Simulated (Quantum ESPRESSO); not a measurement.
**Magnetic state of FeP from several starts**

Wanted: the moments of FeP and the energy of each order that was tried.

Main program and level: Quantum ESPRESSO 7.5; PBEsol; plane waves with GBRV 1.5 PBEsol potentials, no spin-orbit coupling.

Experimental background.

“Frustration model and spin excitations in the helimagnet FeP” (2022, arxiv:2201.10358) quotes from earlier work for FeP, orthorhombic MnP-type (earlier literature study): moment (ordered moment per Fe in double-helix state) about 0.4 μB [literature value quoted in the introduction; moment in the double-helix state].

**1. The structure**

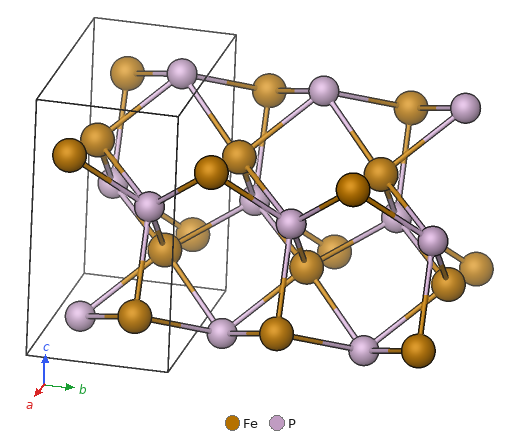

The cell as given, slightly off an axis (iron orange, phosphorus pink). 1×3×1 cells are drawn. Some periodic images of atoms are drawn too.

The cell comes from the Crystallography Open Database.

**2. Run 1 (ferro ++++)**

The signs are those of the starting moments on the seeded atoms, the atoms that are given a moment.

Input file pw.in:

```
&CONTROL
  calculation = 'scf'
  prefix = 'pwscf'
  outdir = './tmp'
  pseudo_dir = './pseudo'
  disk_io = 'nowf'
/
&SYSTEM
  ibrav = 0
  celldm(1) = 8
  nat = 8
  ntyp = 2
  ecutwfc = 40
  ecutrho = 280
  nbnd = 60
  occupations = 'smearing'
  smearing = 'fd'
  degauss = 0.00734986
  nspin = 2
  starting_magnetization(1) = 0.175
  starting_magnetization(2) = 0
/
&ELECTRONS
  conv_thr = 1.6d-08
  electron_maxstep = 150
  mixing_beta = 0.3
/
ATOMIC_SPECIES
Fe     55.8450 fe_pbesol_v1.5.uspp.F.UPF
P      30.9738 p_pbesol_v1.5.uspp.F.UPF
CELL_PARAMETERS alat
   1.2252511760542    0.0000000000000    0.0000000000000
   0.0000000000000    0.7306153629334    0.0000000000000
   0.0000000000000    0.0000000000000    1.3683979299946
ATOMIC_POSITIONS crystal
Fe      0.9950000000    0.7500000000    0.2000000000
Fe      0.0050000000    0.2500000000    0.8000000000
Fe      0.5050000000    0.2500000000    0.7000000000
Fe      0.4950000000    0.7500000000    0.3000000000
P       0.8100000000    0.7500000000    0.5700000000
P       0.1900000000    0.2500000000    0.4300000000
P       0.6900000000    0.2500000000    0.0700000000
P       0.3100000000    0.7500000000    0.9300000000
K_POINTS automatic
8 8 8 0 0 0
```

The run is started by

```sh
$ OMP_NUM_THREADS=1 mpirun -n 4 pw.x -nk 4 -in pw.in > pw.out
```

What it wrote:

```text
Program PWSCF v.7.5 starts

     Message from routine setup:
     using ibrav=0 with symmetry is DISCOURAGED, use correct ibrav instead

     K-points division:     npool     =       4
     Subspace diagonalization in iterative solution of the eigenvalue problem:

     G-vector sticks info
     --------------------
     sticks:   dense  smooth     PW     G-vecs:    dense   smooth      PW
     Sum        1283     725    225                49609    21437    3665

     Using Slab Decomposition

     bravais-lattice index     =            0
     lattice parameter (alat)  =       8.0000  a.u.
     unit-cell volume          =     627.1859 (a.u.)^3
     number of atoms/cell      =            8
     number of atomic types    =            2
     number of electrons       =        84.00
     number of Kohn-Sham states=           60
     kinetic-energy cutoff     =      40.0000  Ry
     charge density cutoff     =     280.0000  Ry
     scf convergence threshold =      1.6E-08
     mixing beta               =       0.3000
     number of iterations used =            8  plain     mixing
     Exchange-correlation= SLA  PW   PSX  PSC
                           (   1   4  10   8   0   0   0)

     celldm(1)=   8.000000  celldm(2)=   0.000000  celldm(3)=   0.000000
     celldm(4)=   0.000000  celldm(5)=   0.000000  celldm(6)=   0.000000

     crystal axes: (cart. coord. in units of alat)
               a(1) = (   1.225251   0.000000   0.000000 )
               a(2) = (   0.000000   0.730615   0.000000 )
               a(3) = (   0.000000   0.000000   1.368398 )

     reciprocal axes: (cart. coord. in units 2 pi/alat)
               b(1) = (  0.816159  0.000000  0.000000 )
               b(2) = (  0.000000  1.368709  0.000000 )
               b(3) = (  0.000000  0.000000  0.730782 )

     PseudoPot. # 1 for Fe read from file:
     fe_pbesol_v1.5.uspp.F.UPF
     Pseudo is Ultrasoft + core correction, Zval = 16.0
     Generated by new atomic code, or converted to UPF format
     Using radial grid of  861 points,  6 beta functions with:
                l(1) =   0
                l(2) =   0
                l(3) =   1
                l(4) =   1
                l(5) =   2
                l(6) =   2
     Q(r) pseudized with  8 coefficients,  rinner =    1.000   1.000   1.000
                                                       1.000   1.000

     PseudoPot. # 2 for P  read from file:
     p_pbesol_v1.5.uspp.F.UPF
     Pseudo is Ultrasoft + core correction, Zval =  5.0
     Generated by new atomic code, or converted to UPF format
     Using radial grid of  903 points,  6 beta functions with:
                l(1) =   0
                l(2) =   0
                l(3) =   1
                l(4) =   1
                l(5) =   2
                l(6) =   2
     Q(r) pseudized with  8 coefficients,  rinner =    1.300   1.300   1.300
                                                       1.300   1.300

     atomic species   valence    mass     pseudopotential
     Fe               16.00    55.84500     Fe( 1.00)
     P                 5.00    30.97380     P ( 1.00)

     Starting magnetic structure
     atomic species   magnetization
     Fe              0.175
     P               0.000

      8 Sym. Ops., with inversion, found ( 6 have fractional translation)

   Cartesian axes

     site n.     atom                  positions (alat units)
         1        Fe     tau(   1) = (   1.2191249   0.5479615   0.2736796  )
         2        Fe     tau(   2) = (   0.0061263   0.1826538   1.0947183  )
         3        Fe     tau(   3) = (   0.6187518   0.1826538   0.9578786  )
         4        Fe     tau(   4) = (   0.6064993   0.5479615   0.4105194  )
         5        P      tau(   5) = (   0.9924535   0.5479615   0.7799868  )
         6        P      tau(   6) = (   0.2327977   0.1826538   0.5884111  )
         7        P      tau(   7) = (   0.8454233   0.1826538   0.0957879  )
         8        P      tau(   8) = (   0.3798279   0.5479615   1.2726101  )

     number of k points=   125  Fermi-Dirac smearing, width (Ry)=  0.0073

     Number of k-points >= 100: set verbosity='high' to print them.

     Dense  grid:    49609 G-vectors     FFT dimensions: (  54,  32,  60)

     Smooth grid:    21437 G-vectors     FFT dimensions: (  40,  24,  48)

     Check: negative core charge=   -0.000036
     Generating pointlists ...
     new r_m :   0.2204 (alat units)  1.7632 (a.u.) for type    1
     new r_m :   0.2204 (alat units)  1.7632 (a.u.) for type    2

     Initial potential from superposition of free atoms

     starting charge      79.9994, renormalised to      84.0000
     Starting wfcs are   68 randomized atomic wfcs

     Self-consistent Calculation

     iteration #  1     ecut=    40.00 Ry     beta= 0.30
     Davidson diagonalization with overlap
     ethr =  1.00E-02,  avg # of iterations =  4.8

     total energy              =   -1060.98577393 Ry
     estimated scf accuracy    <       6.87695691 Ry

     total magnetization       =     6.00 Bohr mag/cell
     absolute magnetization    =     7.14 Bohr mag/cell

     iteration #  2     ecut=    40.00 Ry     beta= 0.30
     Davidson diagonalization with overlap
     ethr =  8.19E-03,  avg # of iterations =  2.1

     total energy              =   -1062.21923205 Ry
     estimated scf accuracy    <       7.29434218 Ry

     total magnetization       =     3.21 Bohr mag/cell
     absolute magnetization    =     4.79 Bohr mag/cell

     iteration #  3     ecut=    40.00 Ry     beta= 0.30
     Davidson diagonalization with overlap
     ethr =  8.19E-03,  avg # of iterations =  1.0

     total energy              =   -1063.03702088 Ry
     estimated scf accuracy    <       0.17973503 Ry

     total magnetization       =     4.90 Bohr mag/cell
     absolute magnetization    =     6.37 Bohr mag/cell

     [... further iterations left out ...]

     iteration # 13     ecut=    40.00 Ry     beta= 0.30
     Davidson diagonalization with overlap
     ethr =  2.06E-08,  avg # of iterations =  2.5

     total energy              =   -1063.12720572 Ry
     estimated scf accuracy    <       0.00000168 Ry

     total magnetization       =     1.55 Bohr mag/cell
     absolute magnetization    =     1.91 Bohr mag/cell

     iteration # 14     ecut=    40.00 Ry     beta= 0.30
     Davidson diagonalization with overlap
     ethr =  2.00E-09,  avg # of iterations =  3.2

     total energy              =   -1063.12720693 Ry
     estimated scf accuracy    <       0.00000023 Ry

     total magnetization       =     1.55 Bohr mag/cell
     absolute magnetization    =     1.91 Bohr mag/cell

     iteration # 15     ecut=    40.00 Ry     beta= 0.30
     Davidson diagonalization with overlap
     ethr =  2.74E-10,  avg # of iterations =  2.5

     total energy              =   -1063.12720714 Ry
     estimated scf accuracy    <       0.00000010 Ry

     total magnetization       =     1.55 Bohr mag/cell
     absolute magnetization    =     1.91 Bohr mag/cell

     iteration # 16     ecut=    40.00 Ry     beta= 0.30
     Davidson diagonalization with overlap
     ethr =  1.23E-10,  avg # of iterations =  1.8

     Magnetic moment per site  (integrated on atomic sphere of radius R)
     atom   1 (R=0.220)  charge= 14.0815  magn=  0.4159
     atom   2 (R=0.220)  charge= 14.0815  magn=  0.4159
     atom   3 (R=0.220)  charge= 14.0815  magn=  0.4159
     atom   4 (R=0.220)  charge= 14.0815  magn=  0.4159
     atom   5 (R=0.220)  charge=  2.6250  magn= -0.0226
     atom   6 (R=0.220)  charge=  2.6250  magn= -0.0226
     atom   7 (R=0.220)  charge=  2.6250  magn= -0.0226
     atom   8 (R=0.220)  charge=  2.6250  magn= -0.0226

     End of self-consistent calculation

     Number of k-points >= 100: set verbosity='high' to print the bands.

     the Fermi energy is    15.9432 ev

!    total energy              =   -1063.12720719 Ry
     estimated scf accuracy    <       0.00000001 Ry
     smearing contrib. (-TS)   =      -0.01227857 Ry
     internal energy E=F+TS    =   -1063.11492863 Ry

     The total energy is F=E-TS. E is the sum of the following terms:
     one-electron contribution =    -593.13896295 Ry
     hartree contribution      =     345.09026113 Ry
     xc contribution           =    -139.85417120 Ry
     ewald contribution        =    -675.21205561 Ry

     total magnetization       =     1.55 Bohr mag/cell
     absolute magnetization    =     1.91 Bohr mag/cell

     convergence has been achieved in  16 iterations

=------------------------------------------------------------------------------=
   JOB DONE.
=------------------------------------------------------------------------------=
```

The job ended after 3.6 min (4 MPI ranks of Intel Xeon Platinum 8488C (Sapphire Rapids), shared host; peak memory 1 GiB).

Spin moment in the atom's sphere by atom:

| atom | spin moment in the atom's sphere (μB) |
| --- | --- |
| Fe1 | 0.416 |
| Fe2 | 0.416 |
| Fe3 | 0.416 |
| Fe4 | 0.416 |
| P5 | -0.023 |
| P6 | -0.023 |
| P7 | -0.023 |
| P8 | -0.023 |

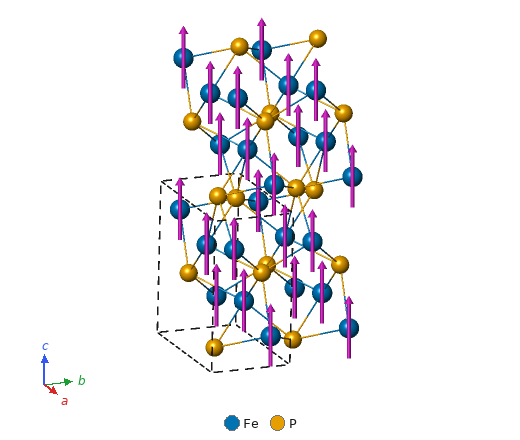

Spin moment in the atom's sphere as arrows, the longest 0.416 μB. Up and down stand for the sign. Arrows give size and sign along the axis of quantisation, drawn up and down the page. 1×2×2 cells are drawn. Some periodic images of atoms are drawn too.

Numbers from this step:

```yaml
smearing_term_ts: 0.1671 eV
magnetization: 1.546 μB
absolute_magnetization: 1.909 μB
final_state: ferromagnetic
```

**3. Run 2, typed as antiferro ++−−**

Input file pw.in:

```
&CONTROL
  calculation = 'scf'
  prefix = 'pwscf'
  outdir = './tmp'
  pseudo_dir = './pseudo'
  disk_io = 'nowf'
/
&SYSTEM
  ibrav = 0
  celldm(1) = 8
  nat = 8
  ntyp = 3
  ecutwfc = 40
  ecutrho = 280
  nbnd = 55
  occupations = 'smearing'
  smearing = 'fd'
  degauss = 0.00734986
  nspin = 2
  starting_magnetization(1) = 0.175
  starting_magnetization(2) = -0.175
  starting_magnetization(3) = 0
/
&ELECTRONS
  conv_thr = 1.6d-08
  electron_maxstep = 150
  mixing_beta = 0.3
/
ATOMIC_SPECIES
Fe1    55.8450 fe_pbesol_v1.5.uspp.F.UPF
Fe2    55.8450 fe_pbesol_v1.5.uspp.F.UPF
P      30.9738 p_pbesol_v1.5.uspp.F.UPF
CELL_PARAMETERS alat
   1.2252511760542    0.0000000000000    0.0000000000000
   0.0000000000000    0.7306153629334    0.0000000000000
   0.0000000000000    0.0000000000000    1.3683979299946
ATOMIC_POSITIONS crystal
Fe1     0.9950000000    0.7500000000    0.2000000000
Fe1     0.0050000000    0.2500000000    0.8000000000
Fe2     0.5050000000    0.2500000000    0.7000000000
Fe2     0.4950000000    0.7500000000    0.3000000000
P       0.8100000000    0.7500000000    0.5700000000
P       0.1900000000    0.2500000000    0.4300000000
P       0.6900000000    0.2500000000    0.0700000000
P       0.3100000000    0.7500000000    0.9300000000
K_POINTS automatic
8 8 8 0 0 0
```

What it wrote:

```text
[banner, memory and clock lines left out]
Program PWSCF v.7.5 starts

     Message from routine setup:
     using ibrav=0 with symmetry is DISCOURAGED, use correct ibrav instead

     bravais-lattice index     =            0
     lattice parameter (alat)  =       8.0000  a.u.
     unit-cell volume          =     627.1859 (a.u.)^3
     number of atoms/cell      =            8
     number of atomic types    =            3
     number of electrons       =        84.00
     number of Kohn-Sham states=           55
     kinetic-energy cutoff     =      40.0000  Ry
     charge density cutoff     =     280.0000  Ry
     scf convergence threshold =      1.6E-08
     mixing beta               =       0.3000
     number of iterations used =            8  plain     mixing
     Exchange-correlation= SLA  PW   PSX  PSC
                           (   1   4  10   8   0   0   0)

     celldm(1)=   8.000000  celldm(2)=   0.000000  celldm(3)=   0.000000
     celldm(4)=   0.000000  celldm(5)=   0.000000  celldm(6)=   0.000000

     crystal axes: (cart. coord. in units of alat)
               a(1) = (   1.225251   0.000000   0.000000 )
               a(2) = (   0.000000   0.730615   0.000000 )
               a(3) = (   0.000000   0.000000   1.368398 )

     reciprocal axes: (cart. coord. in units 2 pi/alat)
               b(1) = (  0.816159  0.000000  0.000000 )
               b(2) = (  0.000000  1.368709  0.000000 )
               b(3) = (  0.000000  0.000000  0.730782 )

     PseudoPot. # 1 for Fe read from file:
     fe_pbesol_v1.5.uspp.F.UPF
     Pseudo is Ultrasoft + core correction, Zval = 16.0

     PseudoPot. # 2 for Fe read from file:
     fe_pbesol_v1.5.uspp.F.UPF
     Pseudo is Ultrasoft + core correction, Zval = 16.0

     PseudoPot. # 3 for P  read from file:
     p_pbesol_v1.5.uspp.F.UPF
     Pseudo is Ultrasoft + core correction, Zval =  5.0

     atomic species   valence    mass     pseudopotential
     Fe1              16.00    55.84500     Fe( 1.00)
     Fe2              16.00    55.84500     Fe( 1.00)
     P                 5.00    30.97380     P ( 1.00)

     Starting magnetic structure
     atomic species   magnetization
     Fe1             0.175
     Fe2            -0.175
     P               0.000

      4 Sym. Ops., with inversion, found ( 2 have fractional translation)

   Cartesian axes

     site n.     atom                  positions (alat units)
         1        Fe1    tau(   1) = (   1.2191249   0.5479615   0.2736796  )
         2        Fe1    tau(   2) = (   0.0061263   0.1826538   1.0947183  )
         3        Fe2    tau(   3) = (   0.6187518   0.1826538   0.9578786  )
         4        Fe2    tau(   4) = (   0.6064993   0.5479615   0.4105194  )
         5        P      tau(   5) = (   0.9924535   0.5479615   0.7799868  )
         6        P      tau(   6) = (   0.2327977   0.1826538   0.5884111  )
         7        P      tau(   7) = (   0.8454233   0.1826538   0.0957879  )
         8        P      tau(   8) = (   0.3798279   0.5479615   1.2726101  )

     number of k points=   170  Fermi-Dirac smearing, width (Ry)=  0.0073

     Number of k-points >= 100: set verbosity='high' to print them.

     Dense  grid:    49609 G-vectors     FFT dimensions: (  54,  32,  60)

     Smooth grid:    21437 G-vectors     FFT dimensions: (  40,  24,  45)

     Check: negative core charge=   -0.000036
     Generating pointlists ...
     new r_m :   0.2204 (alat units)  1.7632 (a.u.) for type    1
     new r_m :   0.2204 (alat units)  1.7632 (a.u.) for type    2
     new r_m :   0.2204 (alat units)  1.7632 (a.u.) for type    3

     Initial potential from superposition of free atoms

     starting charge      79.9994, renormalised to      84.0000
     Starting wfcs are   68 randomized atomic wfcs

     Self-consistent Calculation

     iteration #  1     ecut=    40.00 Ry     beta= 0.30
     Davidson diagonalization with overlap
     ethr =  1.00E-02,  avg # of iterations =  4.4

     total energy              =   -1060.99030396 Ry
     estimated scf accuracy    <       6.92280430 Ry

     total magnetization       =     0.00 Bohr mag/cell
     absolute magnetization    =     7.48 Bohr mag/cell

     iteration #  2     ecut=    40.00 Ry     beta= 0.30
     Davidson diagonalization with overlap
     ethr =  8.24E-03,  avg # of iterations =  2.7

     total energy              =   -1062.31028065 Ry
     estimated scf accuracy    <       6.80083625 Ry

     total magnetization       =    -0.00 Bohr mag/cell
     absolute magnetization    =     4.86 Bohr mag/cell

     [... further iterations left out ...]

     iteration # 17     ecut=    40.00 Ry     beta= 0.30
     Davidson diagonalization with overlap
     ethr =  1.31E-10,  avg # of iterations =  1.1

     total energy              =   -1063.12972606 Ry
     estimated scf accuracy    <       0.00000003 Ry

     total magnetization       =    -0.00 Bohr mag/cell
     absolute magnetization    =     2.70 Bohr mag/cell

     iteration # 18     ecut=    40.00 Ry     beta= 0.30
     Davidson diagonalization with overlap
     ethr =  4.12E-11,  avg # of iterations =  2.4

     Magnetic moment per site  (integrated on atomic sphere of radius R)
     atom   1 (R=0.220)  charge= 14.0800  magn=  0.6041
     atom   2 (R=0.220)  charge= 14.0800  magn=  0.6041
     atom   3 (R=0.220)  charge= 14.0800  magn= -0.6042
     atom   4 (R=0.220)  charge= 14.0800  magn= -0.6042
     atom   5 (R=0.220)  charge=  2.6263  magn= -0.0044
     atom   6 (R=0.220)  charge=  2.6263  magn= -0.0044
     atom   7 (R=0.220)  charge=  2.6263  magn=  0.0044
     atom   8 (R=0.220)  charge=  2.6263  magn=  0.0044

     End of self-consistent calculation

     Number of k-points >= 100: set verbosity='high' to print the bands.

     the Fermi energy is    15.9607 ev

!    total energy              =   -1063.12972607 Ry
     estimated scf accuracy    <          3.4E-09 Ry
     smearing contrib. (-TS)   =      -0.01001135 Ry
     internal energy E=F+TS    =   -1063.11971472 Ry

     The total energy is F=E-TS. E is the sum of the following terms:
     one-electron contribution =    -593.09393191 Ry
     hartree contribution      =     345.05931050 Ry
     xc contribution           =    -139.87303770 Ry
     ewald contribution        =    -675.21205561 Ry

     total magnetization       =    -0.00 Bohr mag/cell
     absolute magnetization    =     2.70 Bohr mag/cell

     convergence has been achieved in  18 iterations
```

It took 4.8 min on 4 MPI ranks; peak memory 1.3 GiB.

Spin moment in the atom's sphere by atom:

| atom | spin moment in the atom's sphere (μB) |
| --- | --- |
| Fe1 | 0.604 |
| Fe2 | 0.604 |
| Fe3 | -0.604 |
| Fe4 | -0.604 |
| P5 | -0.004 |
| P6 | -0.004 |
| P7 | 0.004 |
| P8 | 0.004 |

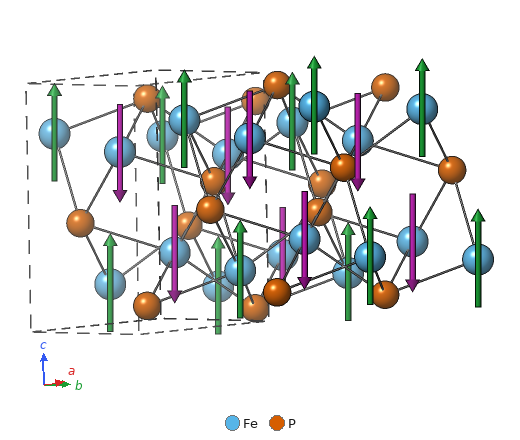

Spin moment in the atom's sphere as arrows, the longest 0.604 μB. Up and down stand for the sign. Arrows give size and sign along the axis of quantisation, drawn up and down the page. The two directions have two colours. 2×2×1 cells are drawn. Some periodic images of atoms are drawn too.

This step gave:

```
smearing term TS       : 0.1362 eV
magnetization          : 0 μB
absolute magnetization : 2.7 μB
final state            : antiferromagnetic
```

(Continued in part 2 of 2.)

[Logs and program files are shortened in this print: banners, set-up blocks, solver, clock and traceback lines can be left out without a mark of their own.]

[Logs are printed without paths, hosts, clocks, repeated set-up lines and the standing remarks that a program may print on its own settings, such as how far it seeks lower states.]

[Hosts, paths, dates, database ids (printed as entryN), source tags and the programs' standing remarks are cut or masked in the printed files.]

[Where a cell is said to come from a database of computed structures, the database is the Materials Project.]
